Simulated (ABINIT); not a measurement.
**LiF (P6_3mc): G0W0 in ABINIT against the exchange cutoff**

Wanted: the cheapest exchange cutoff that holds the gap of LiF (P6_3mc).

Calculated with ABINIT 10.8.3; LDA and many-body steps on it, plane waves.

## Step 1: Set-up

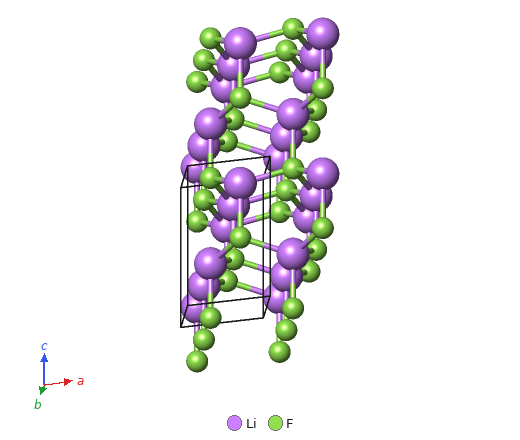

Start, viewed from a free direction; lithium purple, fluorine green. 2×3×2 cells are drawn. Some periodic images of atoms are drawn too.

The cell and positions are those that the Materials Project relaxed with its own functionals (PBE, PBE+U or r2SCAN), kept fixed. This is not the form that LiF usually takes at ambient conditions.

## Step 2: Screening, 3×3×2 mesh, 26 bands, screening to 106.1 eV

This step: ABINIT 10.8.3; RPA screening on LDA, plane waves, norm-conserving pseudopotentials.

The RPA dielectric matrix is built and inverted for each q.

Input file run.abi:

```
acell 3*1.0 Angstrom
rprim 
  3.060939817494 -0.000000000024 0.000000000000
  -1.530469908727 2.650851641417 0.000000000000
  0.000000000000 0.000000000000 4.807324570000
ntypat 2
znucl 3 9
natom 4
typat 1 1 2 2
xred 
  0.333333333333 0.666666666667 0.381154260000
  0.666666666667 0.333333333333 0.881154260000
  0.333333333333 0.666666666667 0.993843740000
  0.666666666667 0.333333333333 0.493843740000
pp_dirpath "pseudos"
pseudos "Li.upf, F.upf"
ecut 36
ngkpt 3 3 2
nshiftk 1
shiftk 0 0 0
kptopt 1
chksymbreak 0
istwfk *1
occopt 1
irdwfk 1
optdriver 3
nband 26
ecuteps 3.9
inclvkb 2
awtr 1
symchi 1
indata_prefix "in"
outdata_prefix "out"
tmpdata_prefix "tmp"
```

Started as:

```
OMP_NUM_THREADS=1 mpirun -n 4 abinit run.abi > log
```

Output:

```text
.Version 10.8.3 of ABINIT. v10.8.2 released Aug 2026.

 Symmetries : space group P6_3 m c (#186); Bravais hP (primitive hexag.)
[... echo of the input left out ...]
== DATASET  1 ==================================================================
-   mpi_nproc: 4, omp_nthreads: 1 (-1 if OMP is not activated)

--- !DatasetInfo
iteration_state: {dtset: 1, }
dimensions: {natom: 4, nkpt: 6, mband: 26, nsppol: 1, nspinor: 1, nspden: 1, mpw: 2730, }
cutoff_energies: {ecut:  36.0, pawecutdg:  -1.0, }
electrons: {nelect:   2.00000000E+01, charge:   0.00000000E+00, occopt:   1.00000000E+00, tsmear:   1.00000000E-02, }

 SCREENING: Calculation of the susceptibility and dielectric matrices

 Based on a program developped by R.W. Godby, V. Olevano, G. Onida, and L. Reining.
 Incorporated in ABINIT by V. Olevano, G.-M. Rignanese, and M. Torrent.
.Using double precision arithmetic ; gwpc =  8

[... cell and pseudopotentials left out ...]
--------------------------------------------------------------------------------

 ==== K-mesh for the wavefunctions ====
 Number of points in the irreducible wedge :     6
[... list of points left out ...]
 Together with 12 symmetry operations and time-reversal symmetry
 yields    18 points in the full Brillouin Zone.

 ==== Q-mesh for the screening function ====
 Number of points in the irreducible wedge :     6
[... list of points left out ...]
 Together with 12 symmetry operations and time-reversal symmetry
 yields    18 points in the full Brillouin Zone.

 setmesh: FFT mesh size selected  =    18x   18x   36
          total number of points  =        11664

 vcoul_init : cutoff-mode = AUXILIARY_FUNCTION
 q-points for optical limit:   1
     1)      0.000010    0.000020    0.000030

- screening: taking advantage of time-reversal symmetry
- Maximum band index for partially occupied states nbvw = 10
- Remaining bands to be divided among processors   nbcw = 16
- Number of bands treated by each node ~4

 Number of electrons calculated from density =   20.0000; Expected =   20.0000
 average of density, n =  0.075978
 r_s =    1.4647
 omega_plasma =   26.5889 [eV]

 calculating chi0 at frequencies [eV] :
  1    0.000000E+00    0.000000E+00
  2    0.000000E+00    2.658891E+01

--------------------------------------------------------------------------------
  q-point number  1        q = ( 0.000000, 0.000000, 0.000000) [r.l.u.]
--------------------------------------------------------------------------------
[... chi0 elements left out ...]
 For q-point:  0.000010 0.000020 0.000030
  dielectric constant =   1.8223
  dielectric constant without local fields =   1.8797

  Average fulfillment of the sum rule on Im[epsilon] for q-point    1 :     22.57  [%]
[... wings left out ...]
  q-point number  2        q = ( 0.333333, 0.000000, 0.000000) [r.l.u.]
--------------------------------------------------------------------------------
[... chi0 elements left out ...]
  Average fulfillment of the sum rule on Im[epsilon] for q-point    2 :     29.88  [%]

 [... 4 further q-points ...]
```

Wall time 2.3 s (4 MPI ranks of Arm Neoverse V2, shared host); peak memory 0.1 GiB; 8.8 s of CPU time.

This step gave:

* ε∞ with local fields, on this mesh, along the program's q direction: 1.822
* the same without local fields: 1.880
* plasma frequency: 26.59 eV
* plane waves in the screening matrix: 99

Local fields lower ε∞ by 3 %. On a Γ-centred mesh this coarse the value itself is usually too large, while a short band sum pulls it down.

## Step 3: 3.6 Ha

This step: G0W0 on LDA, plane waves, norm-conserving pseudopotentials.

run.abi: that of step 2 with these lines changed.

```diff
@@ -25,8 +25,15 @@
 irdwfk 1
-optdriver 3
+optdriver 4
 nband 26
+gwcalctyp 0
+ecutsigx 3.6
+symsigma 1
+nkptgw 1
+kptgw 
+  0.0000000000 0.0000000000 0.0000000000
+bdgw 
+  8 12
 ecuteps 3.9
-inclvkb 2
-awtr 1
-symchi 1
+irdscr 1
+ppmodel 1
 indata_prefix "in"
```

Output:

```text
.Version 10.8.3 of ABINIT. v10.8.2 released Aug 2026.

 Symmetries : space group P6_3 m c (#186); Bravais hP (primitive hexag.)
[... echo of the input left out ...]
== DATASET  1 ==================================================================
-   mpi_nproc: 4, omp_nthreads: 1 (-1 if OMP is not activated)

--- !DatasetInfo
iteration_state: {dtset: 1, }
dimensions: {natom: 4, nkpt: 6, mband: 26, nsppol: 1, nspinor: 1, nspden: 1, mpw: 2730, }
cutoff_energies: {ecut:  36.0, pawecutdg:  -1.0, }
electrons: {nelect:   2.00000000E+01, charge:   0.00000000E+00, occopt:   1.00000000E+00, tsmear:   1.00000000E-02, }

 SIGMA: Calculation of the GW corrections

 Based on a program developped by R.W. Godby, V. Olevano, G. Onida, and L. Reining.
 Incorporated in ABINIT by V. Olevano, G.-M. Rignanese, and M. Torrent.
.Using double precision arithmetic ; gwpc =  8

[... cell and pseudopotentials left out ...]
--------------------------------------------------------------------------------

 ==== K-mesh for the wavefunctions ====
 Number of points in the irreducible wedge :     6
[... list of points left out ...]
 Together with 12 symmetry operations and time-reversal symmetry
 yields    18 points in the full Brillouin Zone.

 ==== Q-mesh for screening function ====
 Number of points in the irreducible wedge :     6
[... list of points left out ...]
 Together with 12 symmetry operations and time-reversal symmetry
 yields    18 points in the full Brillouin Zone.

 vcoul_init : cutoff-mode = AUXILIARY_FUNCTION
 q-points for optical limit:   1
     1)      0.000010    0.000020    0.000030
 setmesh: FFT mesh size selected  =    18x   18x   36
          total number of points  =        11664

 Number of electrons calculated from density =   20.0000; Expected =   20.0000
 average of density, n =  0.075978
 r_s =    1.4647
 omega_plasma =   26.5889 [eV]

 === KS Band Gaps ===
  >>>> For spin  1
   Minimum direct gap =   7.6288 [eV], located at k-point      :   0.0000  0.0000  0.0000
   Fundamental gap    =   7.6288 [eV], Top of valence bands at :   0.0000  0.0000  0.0000
                                       Bottom of conduction at :   0.0000  0.0000  0.0000
 SIGMA fundamental parameters:
 PLASMON POLE MODEL  1
 number of plane-waves for SigmaX                   97
 number of plane-waves for SigmaC and W             97
 number of plane-waves for wavefunctions          2719
 number of bands                                    26
 number of independent spin polarizations            1
 number of spinorial components                      1
 number of k-points in IBZ                           6
 number of q-points in IBZ                           6
 number of symmetry operations                      12
 number of k-points in BZ                           18
 number of q-points in BZ                           18
 number of frequencies for dSigma/dE                 9
 frequency step for dSigma/dE [eV]                0.25
 number of omega for Sigma on real axis              0
 max omega for Sigma on real axis  [eV]           0.00
 zcut for avoiding poles [eV]                     0.10

 EPSILON^-1 parameters (SCR file):
 dimension of the eps^-1 matrix on file             99
 dimension of the eps^-1 matrix used                97
 number of plane-waves for wavefunctions          2719
 number of bands                                    26
 number of q-points in IBZ                           6
 number of frequencies                               2
 number of real frequencies                          1
 number of imag frequencies                          1

 matrix elements of self-energy operator (all in [eV])

 Perturbative Calculation

--- !SelfEnergy_ee
iteration_state: {dtset: 1, }
kpoint     : [   0.000,    0.000,    0.000, ]
spin       : 1
KS_gap     :    7.629
QP_gap     :   10.187
Delta_QP_KS:    2.559
data: !SigmaeeData |
     Band     E0 <VxcDFT>   SigX SigC(E0)      Z dSigC/dE  Sig(E)    E-E0       E
        8  -2.904 -22.386 -26.098   4.750   0.825  -0.213 -21.530   0.856  -2.048
        9  -2.904 -22.386 -26.098   4.750   0.825  -0.213 -21.530   0.856  -2.048
       10  -2.751 -22.530 -26.034   4.782   0.823  -0.215 -21.478   1.052  -1.699
       11   4.878  -9.847  -3.644  -2.196   0.901  -0.110  -6.237   3.610   8.488
       12   9.090 -12.247  -4.923  -2.053   0.885  -0.130  -7.582   4.664  13.754

== END DATASET(S) ==============================================================
================================================================================

 -outvars: echo values of variables after computation  --------
           etotal      0.0000000000E+00
            nband          26
             nkpt           6
          spgroup         186
 [... the other variables as echoed above ...]

 Calculation completed.
```

Elapsed: 1.8 s, on 4 MPI ranks; peak memory 0.09 GiB.

Numbers from this step:

```
G0W0 gap on the points computed              : 10.19 eV
starting gap on the mesh                     : 7.629 eV
k of the valence top                         : 0, 0, 0
k of the conduction bottom                   : 0, 0, 0
Z at the valence top                         : 0.823
Z at the conduction bottom                   : 0.901
least direct G0W0 gap on the computed points : 10.19 eV
```

## Step 4: 7.2 Ha

run.abi: that of step 3 with these lines changed.

```diff
@@ -28,3 +28,3 @@
 gwcalctyp 0
-ecutsigx 3.6
+ecutsigx 7.2
 symsigma 1
```

Output:

```text
.Version 10.8.3 of ABINIT. v10.8.2 released Aug 2026.

 Symmetries : space group P6_3 m c (#186); Bravais hP (primitive hexag.)
[... echo of the input left out ...]
== DATASET  1 ==================================================================
-   mpi_nproc: 4, omp_nthreads: 1 (-1 if OMP is not activated)

--- !DatasetInfo
iteration_state: {dtset: 1, }
dimensions: {natom: 4, nkpt: 6, mband: 26, nsppol: 1, nspinor: 1, nspden: 1, mpw: 2730, }
cutoff_energies: {ecut:  36.0, pawecutdg:  -1.0, }
electrons: {nelect:   2.00000000E+01, charge:   0.00000000E+00, occopt:   1.00000000E+00, tsmear:   1.00000000E-02, }

 SIGMA: Calculation of the GW corrections

 Based on a program developped by R.W. Godby, V. Olevano, G. Onida, and L. Reining.
 Incorporated in ABINIT by V. Olevano, G.-M. Rignanese, and M. Torrent.
.Using double precision arithmetic ; gwpc =  8

[... cell and pseudopotentials left out ...]
--------------------------------------------------------------------------------

 ==== K-mesh for the wavefunctions ====
 Number of points in the irreducible wedge :     6
[... list of points left out ...]
 Together with 12 symmetry operations and time-reversal symmetry
 yields    18 points in the full Brillouin Zone.

 ==== Q-mesh for screening function ====
 Number of points in the irreducible wedge :     6
[... list of points left out ...]
 Together with 12 symmetry operations and time-reversal symmetry
 yields    18 points in the full Brillouin Zone.

 vcoul_init : cutoff-mode = AUXILIARY_FUNCTION
 q-points for optical limit:   1
     1)      0.000010    0.000020    0.000030
 setmesh: FFT mesh size selected  =    20x   20x   36
          total number of points  =        14400

 Number of electrons calculated from density =   20.0000; Expected =   20.0000
[...]
number of q-points in IBZ                           6
 number of symmetry operations                      12
 number of k-points in BZ                           18
 number of q-points in BZ                           18
 number of frequencies for dSigma/dE                 9
 frequency step for dSigma/dE [eV]                0.25
 number of omega for Sigma on real axis              0
 max omega for Sigma on real axis  [eV]           0.00
 zcut for avoiding poles [eV]                     0.10

 EPSILON^-1 parameters (SCR file):
 dimension of the eps^-1 matrix on file             99
 dimension of the eps^-1 matrix used                99
 number of plane-waves for wavefunctions          2719
 number of bands                                    26
 number of q-points in IBZ                           6
 number of frequencies                               2
 number of real frequencies                          1
 number of imag frequencies                          1

 matrix elements of self-energy operator (all in [eV])

 Perturbative Calculation

--- !SelfEnergy_ee
iteration_state: {dtset: 1, }
kpoint     : [   0.000,    0.000,    0.000, ]
spin       : 1
KS_gap     :    7.629
QP_gap     :   11.422
Delta_QP_KS:    3.793
data: !SigmaeeData |
     Band     E0 <VxcDFT>   SigX SigC(E0)      Z dSigC/dE  Sig(E)    E-E0       E
        8  -2.904 -22.386 -28.370   4.771   0.824  -0.214 -23.386  -1.000  -3.904
        9  -2.904 -22.386 -28.370   4.771   0.824  -0.214 -23.386  -1.000  -3.904
       10  -2.751 -22.530 -28.459   4.775   0.823  -0.215 -23.479  -0.950  -3.701
       11   4.878  -9.847  -4.498  -2.193   0.901  -0.110  -7.004   2.843   7.721
       12   9.090 -12.247  -5.963  -2.054   0.885  -0.130  -8.503   3.743  12.833

== END DATASET(S) ==============================================================
================================================================================

 -outvars: echo values of variables after computation  --------
           etotal      0.0000000000E+00
            nband          26
             nkpt           6
          spgroup         186
 [... the other variables as echoed above ...]

 Calculation completed.
```

The job ended after 1.8 s (4 MPI ranks; peak memory 0.09 GiB; 6.8 s of CPU time).

Numbers from this step:

```yaml
g0w0_gap_on_the_points_computed: 11.42 eV
starting_gap_on_the_mesh: 7.629 eV
k_of_the_valence_top: 0, 0, 0
k_of_the_conduction_bottom: 0, 0, 0
z_at_the_valence_top: 0.823
z_at_the_conduction_bottom: 0.901
least_direct_g0w0_gap_on_the_computed_points: 11.42 eV
```

[end of part 1 of 2]

[Paths, hosts, dates, memory and timing lines, banners, echoed tables and standing remarks are left out of the program output.]

[Logs are printed without paths, hosts, clocks, repeated set-up lines and the standing remarks that a program may print on its own settings, such as how far it seeks lower states.]

[Runs of the session that timed out or met a known fault of the program may be left out.]

[Hosts, paths, dates, database ids (printed as entryN), source tags and the programs' standing remarks are cut or masked in the printed files.]

[G0W0 gaps are taken among the corrected bands and points alone; a level outside them can change the order at an edge.]

[Where the unnamed code stands beside ABINIT at settings called matched, ABINIT's density can come from a denser mesh and the files from another edition; pairs whose starting gaps differed by over 0.03 eV were left out, so agreement reads better than it is.]
